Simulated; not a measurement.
**Run report: GaP, single-point calculation**

GaP (F-43m, 2 atoms in the cell), computed with DFT, PBEsol, plane waves, PAW, no spin polarisation.

The structure derives from an entry of the Crystallography Open Database. Figures and captions count atoms from 1; the log counts them from 0 in places.

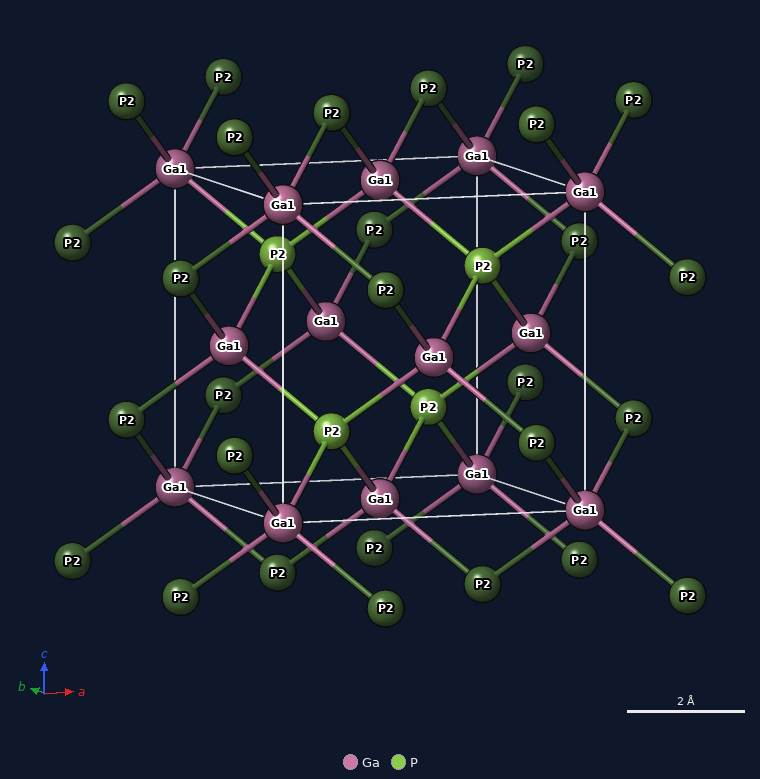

Figure 1. The structure (ball-and-stick view of the cell 4 times as large as that of the calculation, set on its symmetry axes, seen slightly off an axis; neighbours outside the cell are drawn fainter; atoms are numbered from 1 in the order of the input). An atom can appear more than once, as a periodic image. Near neighbours in the periodic cell (some may lie outside the picture): Ga has 4 P at 2.38 Å; P has 4 Ga at 2.38 Å.

Key numbers:

- outcome: converged
- space group (tolerance 0.01 Å): F-43m (216)
- electrons treated: 18
- free energy: −4484.0436 eV
- Fermi energy: 7.360 eV
- gap on the k-point mesh: 1.49 eV
- pressure: −2.90 GPa
- largest force (length of the vector): under 0.001 eV/Å
- hardware: 2 threads of Arm Neoverse V2, 24 GiB of memory available, shared host
- wall time: 2.3 s (CPU time 4.3 s)
- peak memory: 0.31 GiB

Settings chosen away from the usual ones: basis.ecutwfc = "450 eV", hamiltonian.xc = "pbesol", scf.initial_density.chi_scale = 0.1.

The input:
```yaml
crystal:
  lattice:
    - [0.0, 2.7530800596, 2.7530800596]
    - [2.7530800596, 0.0, 2.7530800596]
    - [2.7530800596, 2.7530800596, 0.0]
  atoms:
    - { symbol: Ga, position: [0.0, 0.0, 0.0] }
    - { symbol: P, position: [0.75, 0.75, 0.75] }
basis:
  ecutwfc: "450 eV"
  ecutrho_ratio: 4
kpoints:
  mp_grid: { grid: [10, 10, 10] }
hamiltonian:
  xc: pbesol
scf:
  occupations: { method: gaussian, width: 0.05 }
  initial_density: { chi_scale: 0.1 }
output:
  forces: true
  stress: true
  write_density: true
  write_potential: true
  elf: true
  volumetric_format: npy
```

Launch command:
```bash
dft run input.yaml --threads 2 --pin off --max-ram 2662MiB --backend cpu --events-out ev --progress --plain --runs-dir out
```

What the program printed:
```
Engine: dft, aarch64-unknown-linux-gnu
Pseudopotentials: kind: paw
Pseudopotential: Ga, paw, valence charge 13, recommended cutoff 420 eV (normal), Ga.paw
Pseudopotential: P, paw, valence charge 5, recommended cutoff 420 eV (normal), P.paw
Functional definition: PBEsol
  exchange = pbesol_x
  correlation = pbesol_c
Crystal: 2 atoms, lattice volume = 41.734 Å³
Basis set: ecut = 450 eV, 893 PW (Γ), exchange–correlation on 54×54×54 points (8 copies of the dense FFT grid, shifted against one another)
Bands: 13, of which v1, the nominal top of the filled ones, is band 9 counted from 1 (8 counted from 0)
Symmetry: 24 space group operations
Space group: F-43m (ITA 216), of the structure as read, at distance tolerance 3.5e-5 Å
k-points: 47 of 1000 (time reversal used)
Non-local potential: Ga, projectors of the file, l = 0: 2, l = 1: 2, l = 2: 3, l = 3: 1
Non-local potential: P, projectors of the file, l = 0: 2, l = 1: 2, l = 2: 2
PAW form: soft (Blöchl's): semilocal exchange-correlation on the pseudo side does not see the compensation charge
PAW frozen core: Ga, regenerated for the run's functional, and the local potential with it (the file was generated under x = pbe(κ = 0.804, μ = 0.2195149727645171), c = pbe(β = 0.06672455060314922))
PAW frozen core: P, regenerated for the run's functional, and the local potential with it (the file was generated under x = pbe(κ = 0.804, μ = 0.2195149727645171), c = pbe(β = 0.06672455060314922))
PAW one-centre angular grid: Ga, 590 points (default); XC on 64 Gauss nodes
PAW one-centre angular grid: P, 110 points (default); XC on 64 Gauss nodes
Initial density: superposition of atomic densities (chi_scale 0.1, normalization cell, long waves kept (reshape's long-wave potential 0.00 eV rms))
Initial wavefunctions: pseudopotential atomic-orbital guess
Functional: x = pbesol(κ = 0.804, μ = 0.12345679012345678), c = pbesol(β = 0.046)
SCF iter   1: F=—  HF=-4484.196565 eV  |F-HF|=—  |Δ(HF+E_count)|=         —  Δρ=3.98e-2  dr2=5.76e-1  ethr=3.10e-3  ⟨swp⟩=6.2  Hψ=3888  notcnv=0
preconditioner: auto → none  [insulator: Δε(μ)=1.674 eV  Ē_g=15.156 eV  σ=0.050 eV  W_gap=1.00  n_scr=14 (ndim 8)  ℏωp=24.4 eV  f_vac=0.000  D(μ)=0.00/eV (n_scr^D=0)  ε∞_Penn≈3.6]
SCF iter   2: F=—  HF=-4484.058625 eV  |F-HF|=—  |Δ(HF+E_count)|=   1.38e-1  Δρ=1.81e-2  dr2=8.13e-2  ethr=3.10e-3  ⟨swp⟩=2.1  Hψ=1206  notcnv=0
SCF iter   3: F=—  HF=-4484.047197 eV  |F-HF|=—  |Δ(HF+E_count)|=   1.14e-2  Δρ=5.18e-3  dr2=1.09e-2  ethr=4.52e-4  ⟨swp⟩=3.8  Hψ=1285  notcnv=0
SCF iter   4: F=—  HF=-4484.043830 eV  |F-HF|=—  |Δ(HF+E_count)|=   3.37e-3  Δρ=1.67e-3  dr2=4.56e-4  ethr=6.08e-5  ⟨swp⟩=2.3  Hψ=1245  notcnv=0
SCF iter   5: F=—  HF=-4484.043550 eV  |F-HF|=—  |Δ(HF+E_count)|=   2.79e-4  Δρ=3.84e-4  dr2=2.37e-5  ethr=2.53e-6  ⟨swp⟩=2.0  Hψ=1077  notcnv=0
SCF iter   6: F=—  HF=-4484.043551 eV  |F-HF|=—  |Δ(HF+E_count)|=   1.05e-6  Δρ=3.16e-5  dr2=2.17e-7  ethr=1.32e-7  ⟨swp⟩=2.7  Hψ=965  notcnv=0
SCF iter   7: F=-4484.043551 eV  HF=-4484.043551 eV  |F-HF|=1.24e-9  |Δ(HF+E_count)|=   1.35e-7  Δρ=4.75e-6  dr2=1.01e-8  ethr=5.56e-10  ⟨swp⟩=11.0  Hψ=4639  notcnv=0
SCF 1 converged in 7 iterations: F = -4484.043551 eV  dr2 = 1.01e-8
  greatest PAW one-centre occupation: 0.994 electrons in one spin orbital (limit 2), on the Ga atom at site 0 (counted from 0), in its partial waves of l = 2
```

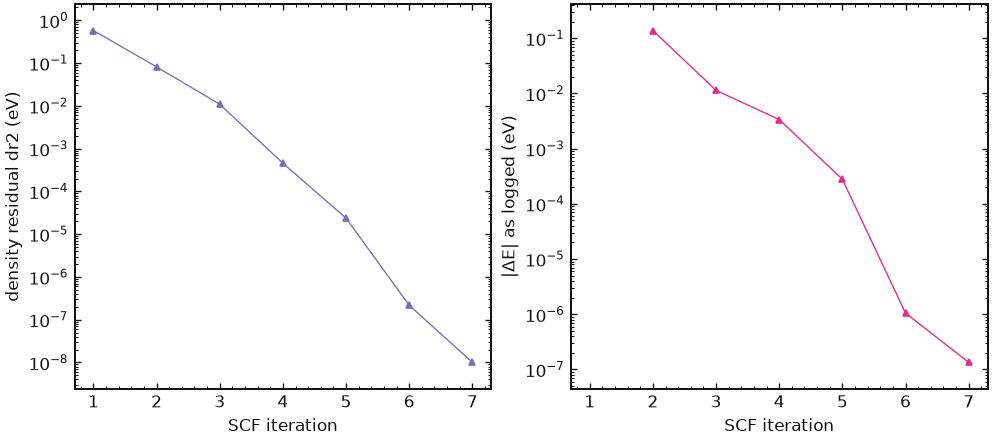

Figure 2. Convergence of the self-consistent field: density residual dr2 and size of the energy change against the SCF iteration. The residual falls at every step.

```
SCF converged after 7 iterations
Free energy (F): -4484.043551 eV
Harris-Foulkes:  -4484.043551 eV  (|F-HF|=1.24e-9)
Internal energy: -4484.043551 eV  (E = F + TS)
E sigma→0 (E₀):  -4484.043551 eV
Fermi energy:    7.359857 eV
--- Per-component energies (eV) ---
  E_band       = -65.880379
  E_kinetic    = 185.107252
  E_local      = -2222.193420  (includes V_loc(G=0)·N_el)
  E_nonlocal   = 460.188288
  E_hartree    = 1024.412930
  E_xc         = -129.136563
  E_vxc        = -118.319861  (∫ρ·V_xc dr)
  E_paw        = -2503.955156  (= ΣΔE_a)
  E_vpaw       = -419.486589  (= ΣTr[D̂ρ^β])
  E_aug_tail   = -0.000145  (compensation charges beyond the density's cutoff)
  E_ewald      = -1299.375810
  E_core_change = 0.909074  (= ΣΔE_core)
  E_smearing   = -0.000000  (= −TS)
  E_closure    = 0.000000  (closes the sum)
  Σ components = -4484.043551   (vs F -4484.043551, Δ=0.00e0)
--- Forces (eV/Å), atoms counted from 1 ---
  atom   1  Ga    -0.00000000     0.00000000     0.00000000
  atom   2  P      0.00000000    -0.00000000     0.00000000
  max |Σ_I F_I| component: 5.09e-17 eV/Å
--- Stress (GPa, compression-positive) ---
       -2.902908       0.000000       0.000000
        0.000000      -2.902908       0.000000
        0.000000       0.000000      -2.902908
  P = ⅓ Tr σ = -2.9029 GPa (-29.029 kbar)
--- Band table (eV; the first three rows and the last of 47) ---
  k-point 0: bands = ["-7.8908", "-7.8908", "-7.8908", "-7.7998", "-7.7998", "-5.6791", "6.6141", "6.6141", "6.6141", "8.1113", "10.4403", "10.4403", "10.4403"]
  k-point 1: bands = ["-7.8986", "-7.8880", "-7.8880", "-7.7998", "-7.7998", "-5.5535", "5.4019", "6.4649", "6.4649", "8.7515", "10.6699", "10.6699", "10.7120"]
  k-point 2: bands = ["-7.9178", "-7.8812", "-7.8812", "-7.7994", "-7.7994", "-5.1895", "3.6280", "6.1405", "6.1405", "8.7395", "11.1165", "11.1165", "11.9345"]
  k-point 46: bands = ["-7.9809", "-7.8534", "-7.8361", "-7.8156", "-7.7901", "-2.7468", "0.1300", "3.2039", "3.3420", "10.5890", "10.7261", "13.2334", "13.2852"]
```

File rho_z.tsv:
```
# z_ang	rho[e/angstrom^3]
# format = dft-planar-average/11
# lattice	0.000000000	2.753080060	2.753080060
# lattice	2.753080060	0.000000000	2.753080060
# lattice	2.753080060	2.753080060	0.000000000
# sites	2
# site	31	0.000000000	0.000000000	0.000000000
# site	15	4.129620089	4.129620089	4.129620089
0.000000	1.469383e0
0.144202	1.277054e0
0.288403	8.925738e-1
0.432605	5.399540e-1
0.576806	3.203942e-1
0.721008	2.090357e-1
0.865210	1.542453e-1
1.009411	1.252704e-1
1.153613	1.104452e-1
1.297814	1.051233e-1
1.442016	1.070031e-1
1.586218	1.151028e-1
1.730419	1.288643e-1
1.874621	1.479211e-1
2.018822	1.705402e-1
2.163024	1.938013e-1
2.307226	2.149147e-1
2.451427	2.331464e-1
2.595629	2.514754e-1
2.739830	2.741553e-1
2.884032	3.043694e-1
3.028234	3.444958e-1
3.172435	4.022657e-1
3.316637	5.043269e-1
3.460838	6.990837e-1
3.605040	1.010451e0
3.749242	1.339879e0
```

File v_z.tsv:
```
# z_ang	v_es[eV]	v_tot[eV]
# format = dft-planar-average/11
# xc	pbesol
# density_cutoff_ev	1800
# datasets	Ga=:simpson_from_first_knot:soft:shift=-1252651	P=:simpson_from_first_knot:soft:shift=-560312
# lattice	0.000000000	2.753080060	2.753080060
# lattice	2.753080060	0.000000000	2.753080060
# lattice	2.753080060	2.753080060	0.000000000
# sites	2
# site	31	0.000000000	0.000000000	0.000000000
# site	15	4.129620089	4.129620089	4.129620089
0.000000	1.222309e0	-1.006780e1
0.144202	2.100052e0	-8.784522e0
0.288403	2.866298e0	-7.505344e0
0.432605	3.654317e0	-6.119336e0
0.576806	4.520802e0	-4.604054e0
0.721008	5.498389e0	-2.984873e0
0.865210	6.578094e0	-1.356672e0
1.009411	7.654920e0	1.038197e-1
1.153613	8.540261e0	1.205773e0
1.297814	9.093335e0	1.855510e0
1.442016	9.334593e0	2.095861e0
1.586218	9.302958e0	1.956383e0
1.730419	8.990798e0	1.430400e0
1.874621	8.339924e0	4.721878e-1
2.018822	7.232128e0	-1.018646e0
2.163024	5.655861e0	-3.024216e0
2.307226	3.781012e0	-5.351776e0
2.451427	1.871223e0	-7.736640e0
2.595629	1.521051e-1	-9.952604e0
2.739830	-1.301553e0	-1.189232e1
2.884032	-2.489341e0	-1.350250e1
3.028234	-3.294890e0	-1.463958e1
3.172435	-3.560381e0	-1.514476e1
3.316637	-3.219921e0	-1.495035e1
3.460838	-2.350266e0	-1.413267e1
3.605040	-1.148820e0	-1.288491e1
3.749242	1.173764e-1	-1.145795e1
```

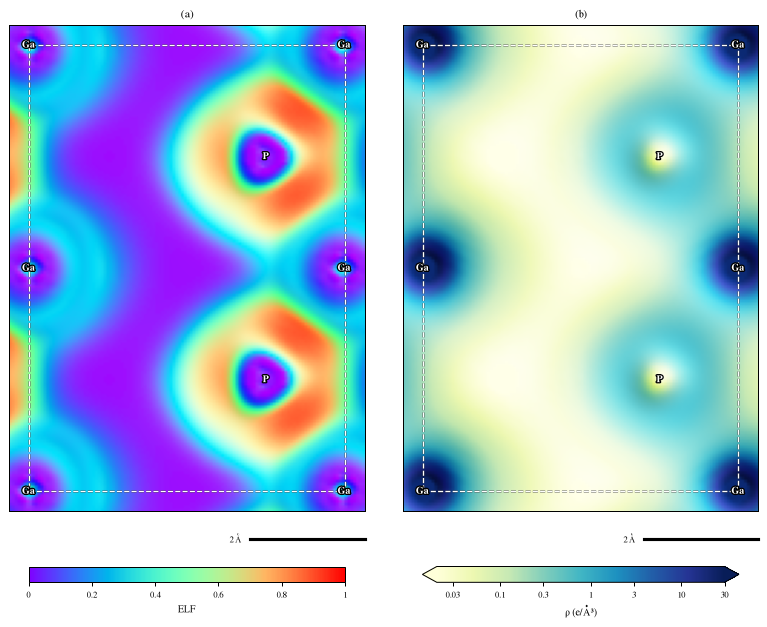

Figure 3. (a) electron localisation function; (b) valence charge density (pseudo) on the (101) plane of the conventional cell. Ga–P (2.38 Å): the density is about 0.53 e/Å³ at the midpoint; the ELF is about 0.75 at the midpoint. Away from the nuclei the density in this plane falls to 0.02 e/Å³ at its lowest. The strong features right at Ga lie inside the PAW spheres (semicore, d or f shells) and say nothing about bonding. In a PAW calculation such maps are meaningful between the atoms, not at the nuclei.

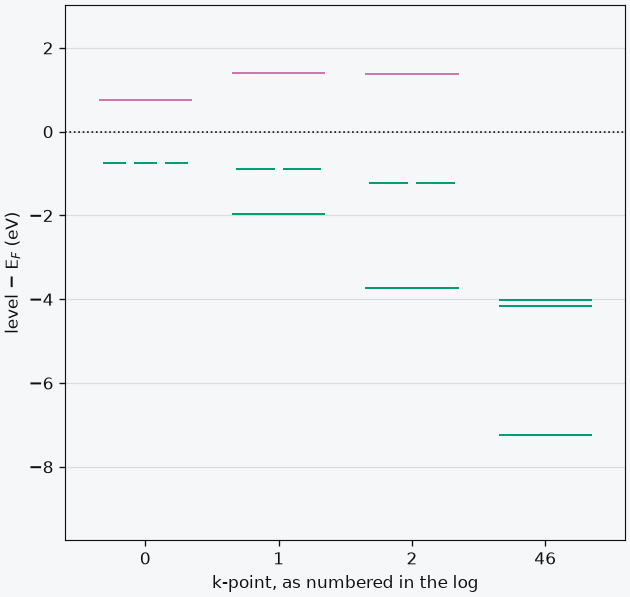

Figure 4. Kohn–Sham levels near the Fermi level (dotted) at the few k-points that the log prints; levels within 0.02 eV of each other stand side by side. Among these points the highest filled and lowest empty levels are 1.50 eV apart, which is the gap on the mesh.
